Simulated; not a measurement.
# The band structure of AgBr by LDA, PBEsol and PBE

AgBr (space group Fm3̄m, No. 225), with a = 5.740 Å. The same cell and path were run with LDA, PBEsol and PBE. Each set has its zero at its own valence-band top.

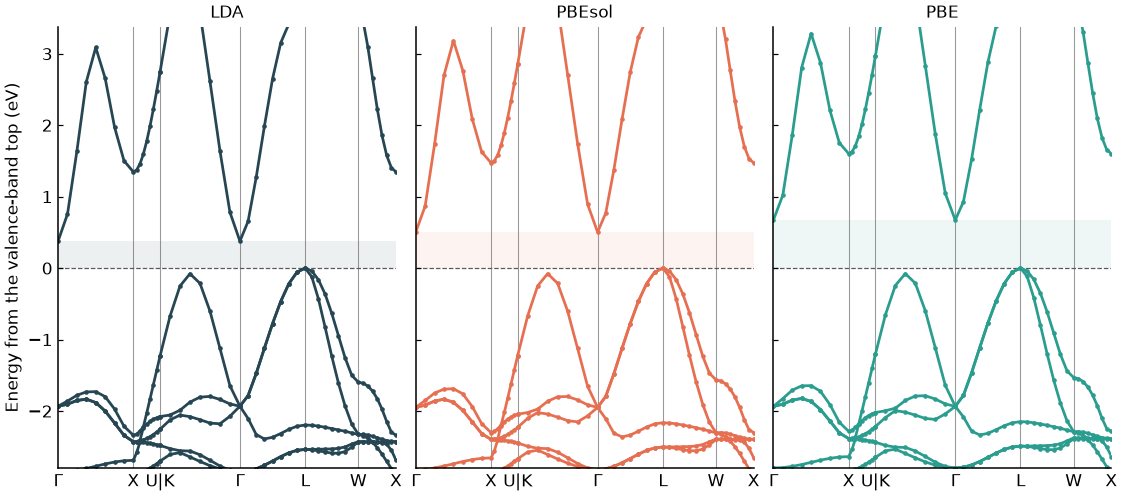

| functional | gap on the path (eV) | smallest vertical gap (eV) | valence top | conduction bottom |
| --- | --- | --- | --- | --- |
| LDA | 0.38 | 2.31 | L | Γ |
| PBEsol | 0.50 | 2.45 | L | Γ |
| PBE | 0.67 | 2.61 | L | Γ |

PBE gives the widest gap on this path, 0.67 eV, and LDA the narrowest, 0.38 eV: 0.29 eV apart. Both band edges stay at the same points. The run leaves out spin–orbit coupling, which splits some of these bands by up to a few tenths of an eV.

Unless a measurement is named, the values are calculated.

Measured cost of the runs behind these results (AgBr, 2 atoms, k-mesh 10×10×10, cutoff 420 eV), all on 4 threads of Arm Neoverse V1, shared host:

| run | level | dense mesh | wall time |
| --- | --- | --- | --- |
| SCF | LDA | – | 0.89 s |
| SCF, dense-mesh levels and bands, from a saved state | LDA | 20×20×20 | 2.7 s |
| SCF | PBE | – | 0.78 s |
| SCF, dense-mesh levels and bands, from a saved state | PBE | 16×16×16 | 1.9 s |
| SCF | PBEsol | – | 0.86 s |
| SCF, dense-mesh levels and bands, from a saved state | PBEsol | 16×16×16 | 2 s |
